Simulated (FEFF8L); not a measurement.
# EXAFS of CdSe at the Cd K edge

CdSe in the cubic space group F4̄3m, with a = 6.141 Å. The EXAFS of the Cd atoms was computed with FEFF from the structure: scattering paths within 5.5 Å, amplitude factor 1. Left: the oscillations, weighted by k². Right: the size of their Fourier transform over k from 3 to 14.5 1/Å. Ticks at the foot mark the neighbours' distances.

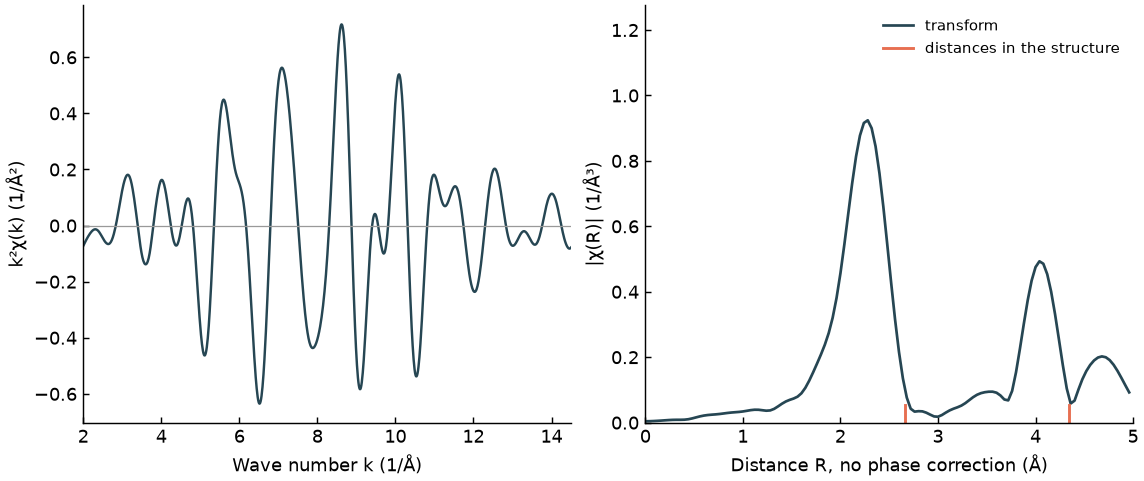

The transform's highest peak stands at 2.27 Å, 0.39 Å short of the nearest shell (four Se at 2.66 Å): without a phase correction peaks appear at too small a distance. Farther out follow 12 Cd at 4.34 Å. The curves are for 150 K; the thermal damping follows a Debye model with 180 K, an assumed value. As all pairs share one Debye temperature, stiff bonds come out too soft and soft ones too stiff. The cell is a computed one, so distances may differ a little from measured ones.

Measured cost: 0.49 s on 1 thread of Arm Neoverse V2, shared host (FEFF8L, EXAFS paths, CdSe, core hole full).
